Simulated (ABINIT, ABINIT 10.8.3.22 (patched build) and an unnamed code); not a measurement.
# Do two plane-wave codes agree on AlN (P6_3mc)?

Wanted: a cross-check of GW on AlN (P6_3mc) between programs and kinds of potentials.

Method: LDA and many-body steps on it, plane waves, in ABINIT 10.8.3.22 (patched build) and the unnamed code.

The database entry behind the starting cell differs from later determinations by our own check (inner coordinate u about 0.002 short), so it need not match the best structure at ambient conditions.

### 1. The starting structure

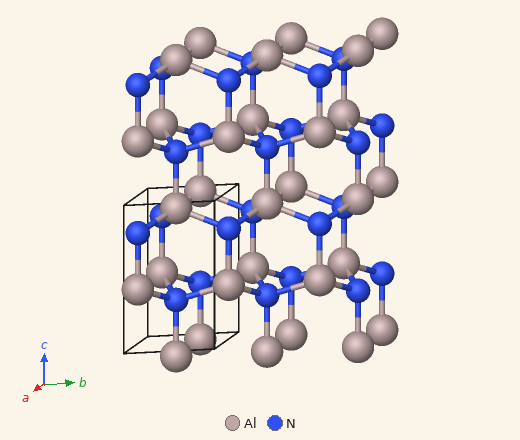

The starting structure, seen slightly off an axis (aluminium light grey, nitrogen blue). 2×3×2 cells are drawn. Some periodic images of atoms are drawn too.

The cell and positions come from the Crystallography Open Database and are kept as given unless a step says otherwise.

### 2. Empty states on the mesh, 3×3×2 mesh, 144 bands

This step: ABINIT 10.8.3.22 (patched build); DFT, LDA, plane waves, norm-conserving pseudopotentials.

The sums over transitions need many empty states on a uniform mesh; this step solves for them.

File run.abi:

```
acell 3*1.0 Angstrom
rprim 
  3.113000000011 -0.000000000003 0.000000000000
  -1.556500000003 2.695937081992 0.000000000000
  0.000000000000 0.000000000000 4.981000000000
ntypat 2
znucl 13 7
natom 4
typat 1 1 2 2
xred 
  0.333333333333 0.666666666667 0.000000000000
  0.666666666667 0.333333333333 0.500000000000
  0.333333333333 0.666666666667 0.380000000000
  0.666666666667 0.333333333333 0.880000000000
pp_dirpath "pseudos"
pseudos "Al.upf, N.upf"
ecut 36
ngkpt 3 3 2
nshiftk 1
shiftk 0 0 0
kptopt 1
chksymbreak 0
iscf -2
irdden 1
istwfk *1
nband 144
nbdbuf 12
tolwfr 1e-09
nstep 60
prtvol 0
indata_prefix "in"
outdata_prefix "out"
tmpdata_prefix "tmp"
```

On the command line:

```bash
abinit run.abi > log
```

Numbers of over 12 decimals in the logs are rounded to 6 here.

The program printed:

```text
.Version 10.8.3.22 of ABINIT. v10.8.2 released Aug 2026.

 Symmetries : space group P6_3 m c (#186); Bravais hP (primitive hexag.)
[... echo of the input left out ...]
== DATASET  1 ==================================================================
-   mpi_nproc: 1, omp_nthreads: -1 (-1 if OMP is not activated)

--- !DatasetInfo
iteration_state: {dtset: 1, }
dimensions: {natom: 4, nkpt: 6, mband: 144, nsppol: 1, nspinor: 1, nspden: 1, mpw: 2934, }
cutoff_energies: {ecut:  36.0, pawecutdg:  -1.0, }
[...]
4.04115    4.05507    4.07066    4.07066    4.18779    4.18779    4.21880    4.24943
   4.31002    4.31803    4.31803    4.52845    4.52885    4.53282    4.61939    4.63761
 prteigrs : prtvol=0 or 1, do not print more k-points.

== END DATASET(S) ==============================================================
================================================================================

 -outvars: echo values of variables after computation  --------
            nband         144
             nkpt           6
          spgroup         186
 [... the other variables as echoed above ...]

 Calculation completed.
```

Elapsed: 62 s, on 1 MPI rank of Arm Neoverse V2, shared host; peak memory 0.1 GiB.

Numbers from this step:

```yaml
gap: 4.255 eV
k_of_the_valence_top: 0, 0, 0
k_of_the_conduction_bottom: 0, 0, 0
least_direct_gap: 4.255 eV
k_points_computed: 6
lowest_point_of_the_top_converged_band_above_the_valence_top: 105.1091 eV
```

On this mesh the gap is 4.255 eV.

The density comes from a self-consistent run that is not shown.

### 3. Screening, 3×3×2 mesh, 58 bands, screening to 141.5 eV

The RPA dielectric matrix is built and inverted for each q.

This step: RPA screening on LDA, plane waves, norm-conserving pseudopotentials.

Edit run.abi of step 2 so:

```diff
@@ -22,10 +22,11 @@
 chksymbreak 0
-iscf -2
-irdden 1
 istwfk *1
-nband 144
-nbdbuf 12
-tolwfr 1e-09
-nstep 60
-prtvol 0
+occopt 1
+irdwfk 1
+optdriver 3
+nband 58
+ecuteps 5.2
+inclvkb 2
+awtr 1
+symchi 1
 indata_prefix "in"
```

On the command line:

```bash
abinit run.abi > log
```

The program printed:

```text
.Version 10.8.3.22 of ABINIT. v10.8.2 released Aug 2026.

 Symmetries : space group P6_3 m c (#186); Bravais hP (primitive hexag.)
[... echo of the input left out ...]
== DATASET  1 ==================================================================
-   mpi_nproc: 1, omp_nthreads: -1 (-1 if OMP is not activated)

--- !DatasetInfo
iteration_state: {dtset: 1, }
dimensions: {natom: 4, nkpt: 6, mband: 58, nsppol: 1, nspinor: 1, nspden: 1, mpw: 2934, }
cutoff_energies: {ecut:  36.0, pawecutdg:  -1.0, }
electrons: {nelect:   1.60000000E+01, charge:   0.00000000E+00, occopt:   1.00000000E+00, tsmear:   1.00000000E-02, }

 SCREENING: Calculation of the susceptibility and dielectric matrices

 Based on a program developped by R.W. Godby, V. Olevano, G. Onida, and L. Reining.
 Incorporated in ABINIT by V. Olevano, G.-M. Rignanese, and M. Torrent.
.Using double precision arithmetic ; gwpc =  8

[... cell and pseudopotentials left out ...]
--------------------------------------------------------------------------------

 ==== K-mesh for the wavefunctions ====
 Number of points in the irreducible wedge :     6
[... list of points left out ...]
 Together with 12 symmetry operations and time-reversal symmetry
 yields    18 points in the full Brillouin Zone.

 ==== Q-mesh for the screening function ====
 Number of points in the irreducible wedge :     6
[... list of points left out ...]
 Together with 12 symmetry operations and time-reversal symmetry
 yields    18 points in the full Brillouin Zone.

 setmesh: FFT mesh size selected  =    20x   20x   36
          total number of points  =        14400

 vcoul_init : cutoff-mode = AUXILIARY_FUNCTION
 q-points for optical limit:   1
     1)      0.000010    0.000020    0.000030

- screening: taking advantage of time-reversal symmetry
- Maximum band index for partially occupied states nbvw = 8
- Remaining bands to be divided among processors   nbcw = 50
- Number of bands treated by each node ~50

 Number of electrons calculated from density =   16.0000; Expected =   16.0000
 average of density, n =  0.056718
 r_s =    1.6146
 omega_plasma =   22.9728 [eV]

 calculating chi0 at frequencies [eV] :
  1    0.000000E+00    0.000000E+00
  2    0.000000E+00    2.297283E+01

--------------------------------------------------------------------------------
  q-point number  1        q = ( 0.000000, 0.000000, 0.000000) [r.l.u.]
--------------------------------------------------------------------------------
[... chi0 elements left out ...]
 For q-point:  0.000010 0.000020 0.000030
  dielectric constant =   5.0476
  dielectric constant without local fields =   5.5210

  Average fulfillment of the sum rule on Im[epsilon] for q-point    1 :     64.61  [%]
[... wings left out ...]
  q-point number  2        q = ( 0.333333, 0.000000, 0.000000) [r.l.u.]
--------------------------------------------------------------------------------
[... chi0 elements left out ...]
  Average fulfillment of the sum rule on Im[epsilon] for q-point    2 :     72.34  [%]

 [... 4 further q-points ...]
```

The job ended after 8.5 s (1 MPI rank; peak memory 0.15 GiB).

Numbers from this step:

- ε∞ with local fields, on this mesh, along the program's q direction: 5.048
- the same without local fields: 5.521
- plasma frequency: 22.97 eV
- plane waves in the screening matrix: 147

Local fields lower ε∞ by 9 %. On a Γ-centred mesh this coarse the value itself is usually too large, while a short band sum pulls it down.

### 4. ABINIT, norm-conserving, Godby-Needs plasmon pole

The self-energy is evaluated for the states that the input lists, and the levels follow from it, in one-shot runs by the linearised quasiparticle equation.

This step: G0W0 on LDA, plane waves, norm-conserving pseudopotentials.

Edit run.abi of step 3 so:

```diff
@@ -25,8 +25,15 @@
 irdwfk 1
-optdriver 3
+optdriver 4
 nband 58
+gwcalctyp 0
+ecutsigx 36
+symsigma 1
+nkptgw 1
+kptgw 
+  0.0000000000 0.0000000000 0.0000000000
+bdgw 
+  6 10
 ecuteps 5.2
-inclvkb 2
-awtr 1
-symchi 1
+irdscr 1
+ppmodel 1
 indata_prefix "in"
```

On the command line:

```bash
abinit run.abi > log
```

The program printed:

```text
.Version 10.8.3.22 of ABINIT. v10.8.2 released Aug 2026.

 Symmetries : space group P6_3 m c (#186); Bravais hP (primitive hexag.)
[... echo of the input left out ...]
== DATASET  1 ==================================================================
-   mpi_nproc: 1, omp_nthreads: -1 (-1 if OMP is not activated)

--- !DatasetInfo
iteration_state: {dtset: 1, }
dimensions: {natom: 4, nkpt: 6, mband: 58, nsppol: 1, nspinor: 1, nspden: 1, mpw: 2934, }
cutoff_energies: {ecut:  36.0, pawecutdg:  -1.0, }
electrons: {nelect:   1.60000000E+01, charge:   0.00000000E+00, occopt:   1.00000000E+00, tsmear:   1.00000000E-02, }

 SIGMA: Calculation of the GW corrections

 Based on a program developped by R.W. Godby, V. Olevano, G. Onida, and L. Reining.
 Incorporated in ABINIT by V. Olevano, G.-M. Rignanese, and M. Torrent.
.Using double precision arithmetic ; gwpc =  8

[... cell and pseudopotentials left out ...]
--------------------------------------------------------------------------------

 ==== K-mesh for the wavefunctions ====
 Number of points in the irreducible wedge :     6
[... list of points left out ...]
 Together with 12 symmetry operations and time-reversal symmetry
 yields    18 points in the full Brillouin Zone.

 ==== Q-mesh for screening function ====
 Number of points in the irreducible wedge :     6
[... list of points left out ...]
 Together with 12 symmetry operations and time-reversal symmetry
 yields    18 points in the full Brillouin Zone.

 vcoul_init : cutoff-mode = AUXILIARY_FUNCTION
 q-points for optical limit:   1
     1)      0.000010    0.000020    0.000030
 setmesh: FFT mesh size selected  =    27x   27x   54
          total number of points  =        39366

 Number of electrons calculated from density =   16.0000; Expected =   16.0000
 average of density, n =  0.056718
 r_s =    1.6146
 omega_plasma =   22.9728 [eV]

 === KS Band Gaps ===
  >>>> For spin  1
   Minimum direct gap =   4.2550 [eV], located at k-point      :   0.0000  0.0000  0.0000
   Fundamental gap    =   4.2550 [eV], Top of valence bands at :   0.0000  0.0000  0.0000
                                       Bottom of conduction at :   0.0000  0.0000  0.0000
 SIGMA fundamental parameters:
 PLASMON POLE MODEL  1
 number of plane-waves for SigmaX                 2863
 number of plane-waves for SigmaC and W            147
 number of plane-waves for wavefunctions          2863
 number of bands                                    58
 number of independent spin polarizations            1
 number of spinorial components                      1
 number of k-points in IBZ                           6
 number of q-points in IBZ                           6
 number of symmetry operations                      12
 number of k-points in BZ                           18
 number of q-points in BZ                           18
 number of frequencies for dSigma/dE                 9
 frequency step for dSigma/dE [eV]                0.25
 number of omega for Sigma on real axis              0
 max omega for Sigma on real axis  [eV]           0.00
 zcut for avoiding poles [eV]                     0.10

 EPSILON^-1 parameters (SCR file):
 dimension of the eps^-1 matrix on file            147
 dimension of the eps^-1 matrix used               147
 number of plane-waves for wavefunctions          2863
 number of bands                                    58
 number of q-points in IBZ                           6
 number of frequencies                               2
 number of real frequencies                          1
 number of imag frequencies                          1

 matrix elements of self-energy operator (all in [eV])

 Perturbative Calculation

--- !SelfEnergy_ee
iteration_state: {dtset: 1, }
kpoint     : [   0.000,    0.000,    0.000, ]
spin       : 1
KS_gap     :    4.255
QP_gap     :    5.594
Delta_QP_KS:    1.339
data: !SigmaeeData |
     Band     E0 <VxcDFT>   SigX SigC(E0)      Z dSigC/dE  Sig(E)    E-E0       E
        6   5.481 -16.826 -20.889   3.626   0.791  -0.264 -17.172  -0.346   5.135
        7   5.481 -16.826 -20.889   3.626   0.791  -0.264 -17.172  -0.346   5.135
        8   5.659 -16.916 -20.711   3.452   0.793  -0.261 -17.188  -0.272   5.387
        9   9.914 -12.734  -7.790  -3.639   0.818  -0.223 -11.667   1.067  10.981
       10  12.222 -11.070  -5.601  -4.100   0.827  -0.210  -9.939   1.131  13.353

== END DATASET(S) ==============================================================
================================================================================

 -outvars: echo values of variables after computation  --------
           etotal      0.0000000000E+00
            nband          58
             nkpt           6
          spgroup         186
 [... the other variables as echoed above ...]

 Calculation completed.
```

Elapsed: 3.3 s, on 1 MPI rank; peak memory 0.16 GiB.

This step gave:

| Quantity | Value |
| --- | --- |
| G0W0 gap on the points computed | 5.594 eV |
| starting gap on the mesh | 4.255 eV |
| k of the valence top | 0, 0, 0 |
| k of the conduction bottom | 0, 0, 0 |
| Z at the valence top | 0.793 |
| Z at the conduction bottom | 0.818 |
| least direct G0W0 gap on the computed points | 5.594 eV |

The gap on the mesh goes from 4.26 eV to 5.59 eV, a correction of +1.34 eV.

### 5. Screening, 3×3×2 mesh, 58 bands, screening to 141.5 eV

This step: RPA screening on LDA, plane waves, norm-conserving pseudopotentials.

Edit run.abi of step 4 so:

```diff
@@ -25,15 +25,14 @@
 irdwfk 1
-optdriver 4
+optdriver 3
 nband 58
-gwcalctyp 0
-ecutsigx 36
-symsigma 1
-nkptgw 1
-kptgw 
-  0.0000000000 0.0000000000 0.0000000000
-bdgw 
-  6 10
 ecuteps 5.2
-irdscr 1
-ppmodel 1
+inclvkb 2
+awtr 1
+symchi 1
+gwcalctyp 2
+nfreqre 16
+freqremax 40 eV
+nfreqim 8
+spmeth 1
+nomegasf 120
 indata_prefix "in"
```

On the command line:

```bash
abinit run.abi > log
```

The program printed:

```text
.Version 10.8.3.22 of ABINIT. v10.8.2 released Aug 2026.

 Symmetries : space group P6_3 m c (#186); Bravais hP (primitive hexag.)
[... echo of the input left out ...]
== DATASET  1 ==================================================================
-   mpi_nproc: 1, omp_nthreads: -1 (-1 if OMP is not activated)

--- !DatasetInfo
iteration_state: {dtset: 1, }
dimensions: {natom: 4, nkpt: 6, mband: 58, nsppol: 1, nspinor: 1, nspden: 1, mpw: 2934, }
cutoff_energies: {ecut:  36.0, pawecutdg:  -1.0, }
electrons: {nelect:   1.60000000E+01, charge:   0.00000000E+00, occopt:   1.00000000E+00, tsmear:   1.00000000E-02, }

 SCREENING: Calculation of the susceptibility and dielectric matrices

 Based on a program developped by R.W. Godby, V. Olevano, G. Onida, and L. Reining.
 Incorporated in ABINIT by V. Olevano, G.-M. Rignanese, and M. Torrent.
.Using double precision arithmetic ; gwpc =  8

[... cell and pseudopotentials left out ...]
--------------------------------------------------------------------------------

 ==== K-mesh for the wavefunctions ====
 Number of points in the irreducible wedge :     6
[... list of points left out ...]
 Together with 12 symmetry operations and time-reversal symmetry
 yields    18 points in the full Brillouin Zone.

 ==== Q-mesh for the screening function ====
 Number of points in the irreducible wedge :     6
[... list of points left out ...]
 Together with 12 symmetry operations and time-reversal symmetry
 yields    18 points in the full Brillouin Zone.

 setmesh: FFT mesh size selected  =    20x   20x   36
          total number of points  =        14400

 vcoul_init : cutoff-mode = AUXILIARY_FUNCTION
 q-points for optical limit:   1
     1)      0.000010    0.000020    0.000030

- screening: taking advantage of time-reversal symmetry
- Maximum band index for partially occupied states nbvw = 8
- Remaining bands to be divided among processors   nbcw = 50
- Number of bands treated by each node ~50

 Number of electrons calculated from density =   16.0000; Expected =   16.0000
 average of density, n =  0.056718
 r_s =    1.6146
 omega_plasma =   22.9728 [eV]

 calculating chi0 at frequencies [eV] :
  1    0.000000E+00    0.000000E+00
  2    2.666667E+00    0.000000E+00
  3    5.333333E+00    0.000000E+00
[...]
23    0.000000E+00    5.850781E+01
 24    0.000000E+00    8.237963E+01

--------------------------------------------------------------------------------
  q-point number  1        q = ( 0.000000, 0.000000, 0.000000) [r.l.u.]
--------------------------------------------------------------------------------
[... chi0 elements left out ...]
  [... further frequencies ...]

 No. of calculated frequencies >  15, stop printing
 For q-point:  0.000010 0.000020 0.000030
  dielectric constant =   5.0557
  dielectric constant without local fields =   5.5303

  Average fulfillment of the sum rule on Im[epsilon] for q-point    1 :     64.61  [%]
[... wings left out ...]
  q-point number  2        q = ( 0.333333, 0.000000, 0.000000) [r.l.u.]
--------------------------------------------------------------------------------
[... chi0 elements left out ...]
  [... further frequencies ...]

 No. of calculated frequencies >  15, stop printing
  Average fulfillment of the sum rule on Im[epsilon] for q-point    2 :     72.34  [%]

 [... 4 further q-points ...]
```

The job ended after 10 s (1 MPI rank; peak memory 0.2 GiB).

Numbers from this step:

```
ε∞ with local fields, on this mesh, along the program's q direction : 5.056
the same without local fields                                       : 5.530
plasma frequency                                                    : 22.97 eV
plane waves in the screening matrix                                 : 147
```

(Part 1 of 2 ends here.)

[Paths, hosts, dates, memory and timing lines, banners, echoed tables and standing remarks are left out of the program output.]

[Logs are printed without paths, hosts, clocks, repeated set-up lines and the standing remarks that a program may print on its own settings, such as how far it seeks lower states.]

[Runs of the session that timed out or met a known fault of the program may be left out.]

[Hosts, paths, dates, database ids (printed as entryN), source tags and the programs' standing remarks are cut or masked in the printed files.]

[G0W0 gaps are taken among the corrected bands and points alone; a level outside them can change the order at an edge.]

[Where the unnamed code stands beside ABINIT at settings called matched, ABINIT's density can come from a denser mesh and the files from another edition; pairs whose starting gaps differed by over 0.03 eV were left out, so agreement reads better than it is.]
